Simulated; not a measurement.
# GeCF+ (triplet): inputs that go wrong

3 inputs are run for GeCF+ (triplet) as typed; the log has to tell whether the result can be used and what must change.

Program: an electronic-structure code, Gaussian basis. Level of theory: the settings change from run to run. These are calculated values, not measurements.

33 further runs of the same task are left out: 10 for a known fault of the program, 8 that didn't finish, 15 set aside as unsound or not needed.

### Step 1. The geometry

The geometry is a PBE0/def2-TZVP stationary point (not a proven minimum) of the parent state, kept for this charge and spin. No spin-orbit coupling is included. The filled d shell of Ge may be among the frozen orbitals whatever the setting's name suggests; the logs give the count.

3 atoms, charge 1, spin multiplicity 3.

Atoms are counted from 1 here; the program's logs count them from 0.

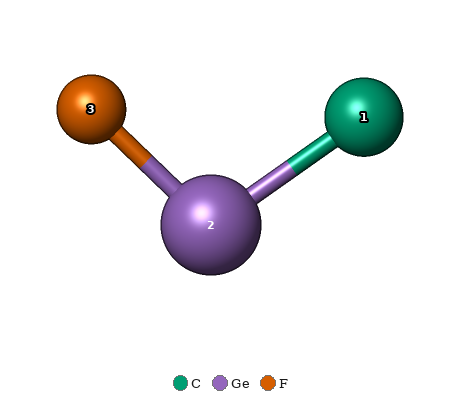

The structure; carbon teal, germanium purple, fluorine orange; atoms are numbered from 1 in the order of the file.

### Step 2. Input 1

in.yaml

```yaml
crystal:
  periodic: [false, false, false]
  atoms:
    - {symbol: C, position_ang: [0.000000, -1.003813, 1.529108]}
    - {symbol: Ge, position_ang: [0.000000, 0.345191, 0.093628]}
    - {symbol: F, position_ang: [0.000000, -0.685225, -1.324681]}
basis:
  gaussian: {orbitals: STO-3G}
total_charge: 1
magnetization: {spin_polarized: false, initial_magnetization: 2}
correlation: {method: fic_mrcisd_q, electrons: valence, active_space: {window: {electrons: 4, orbitals: 4}, states: [{multiplicity: 3, weights: [1, 1]}], root: 5}}
accuracy: high
```

Started as:

```bash
> dft run in.yaml --threads 1 --pin off --events-out ev --progress --plain --max-ram 2393MiB
```

Output:

```text
Error: the active space averages no state 5, counted from zero
```

It took 0.03 s on 1 thread of AMD EPYC 9R14, shared host.

**Diagnosis.** The run was refused. The root asked for lies beyond the states averaged. Cure: average more states or name a lower root.

### Step 3. Input 2

in.yaml

```yaml
crystal:
  periodic: [false, false, false]
  atoms:
    - {symbol: C, position_ang: [0.000000, -1.003813, 1.529108]}
    - {symbol: Ge, position_ang: [0.000000, 0.345191, 0.093628]}
    - {symbol: F, position_ang: [0.000000, -0.685225, -1.324681]}
basis:
  gaussian: {orbitals: "6-31G*", point_charges: [{charge: -1.00, position_ang: [4.445, 0.333, -0.709]}]}
total_charge: 1
correlation: {active_space: {window: {electrons: 4, orbitals: 4}}}
magnetization: {spin_polarized: true, initial_magnetization: 2}
```

Launched as before.

Output:

```text
Error: invalid value for `correlation.active_space`: it starts from restricted Hartree–Fock orbitals; set hamiltonian.xc: hf without magnetization.spin_polarized
```

It took 0.03 s on 1 thread of AMD EPYC 9R14, shared host.

What is wrong: The run was refused. An active space is asked on unrestricted orbitals. Fix: drop spin_polarized: true.

### Step 4. Input 3

in.yaml

```yaml
crystal:
  periodic: [false, false, false]
  atoms:
    - {symbol: C, position_ang: [0.000000, -1.003813, 1.529108]}
    - {symbol: Ge, position_ang: [0.000000, 0.345191, 0.093628]}
    - {symbol: F, position_ang: [0.000000, -0.685225, -1.324681]}
basis:
  gaussian: {orbitals: "6-31G*"}
total_charge: 1
magnetization: {spin_polarized: true, initial_magnetization: 6}
correlation: {method: mp2, electrons: outside_noble_gas}
output: {forces: true}
```

The command is unchanged.

Output:

```text
Functional definition: HF
  name "HF"
  cite "Fock, Z. Phys. 61, 126 (1930) doi:10.1007/BF01340294"
  parent pbe
  exchange = exact_x
  correlation = 0
577 factors; integrals over basis functions are off by at most 6.1e-4 eV
mean field evaluation 1: about -60181.5375 eV, gradient 1.4e1 eV
mean field evaluation 2: about -60181.5773 eV, gradient 1.4e1 eV
mean field evaluation 4: about -60183.7684 eV, gradient 3.0e0 eV
mean field evaluation 8: about -60183.9480 eV, gradient 7.5e-1 eV
mean field evaluation 16: about -60183.9641 eV, gradient 2.2e-6 eV
mean field evaluation 32: about -60177.1024 eV, gradient 2.4e1 eV
mean field evaluation 64: about -60183.9641 eV, gradient 7.6e-3 eV
mean field evaluation 96: about -60183.9342 eV, gradient 9.6e-2 eV
mean field -60183.96414594 eV, -2211.7198882072 hartree, gradient 2.3e-8 eV, S^2 12.014111; 10 other end points of the search recorded, 0 dependent functions left out
16 core orbitals not correlated, not the lowest: weight in the atoms' cores, before any rotation towards them, 0.813 or more for the frozen orbitals, at most 0.188 for the correlated occupied ones
reference -60183.96414594 eV, -2211.7198882072 hartree; 10, 4 occupied and 39, 45 virtual orbitals, 577 factors
second order -5.56473134 eV of doubles, -0.00000000 eV of singles
the calculation of the forces begins
Total energy: -60189.52887728 eV, -2211.9243883120 hartree
Atom 0 at     0.000000    -1.003813     1.529108 Å, force     0.000000     0.548064    -0.702059 eV/Å
Atom 1 at     0.000000     0.345191     0.093628 Å, force    -0.000000     3.498567     6.116403 eV/Å
Atom 2 at     0.000000    -0.685225    -1.324681 Å, force     0.000000    -4.046631    -5.414344 eV/Å
Dipole moment:     0.000000     0.047574    -0.279885 e Å
```

Wall time 4.6 s (1 thread of AMD EPYC 9R14, shared host).

What is wrong: The run converged, which proves nothing about the input. Far too many unpaired electrons are asked for. Its energy belongs to the state of multiplicity 7, not to the triplet that was meant. Cure: set initial_magnetization to that of the wanted state.

### Step 5. How the runs ended

```
input                 level      ended                                               cause    time
    1  MRCISD+Q(4,4)/STO-3G    refused  the root asked for lies beyond the states averaged  0.03 s
    2    CASSCF(4,4)/6-31G*    refused   an active space is asked on unrestricted orbitals  0.03 s
    3     MP2 on UHF/6-31G*  converged       far too many unpaired electrons are asked for   4.6 s
```

2 refused, 1 converged. The input that converges on a wrong geometry or spin is the dangerous one: no error points at it, so geometry and ⟨S²⟩ have to be checked.
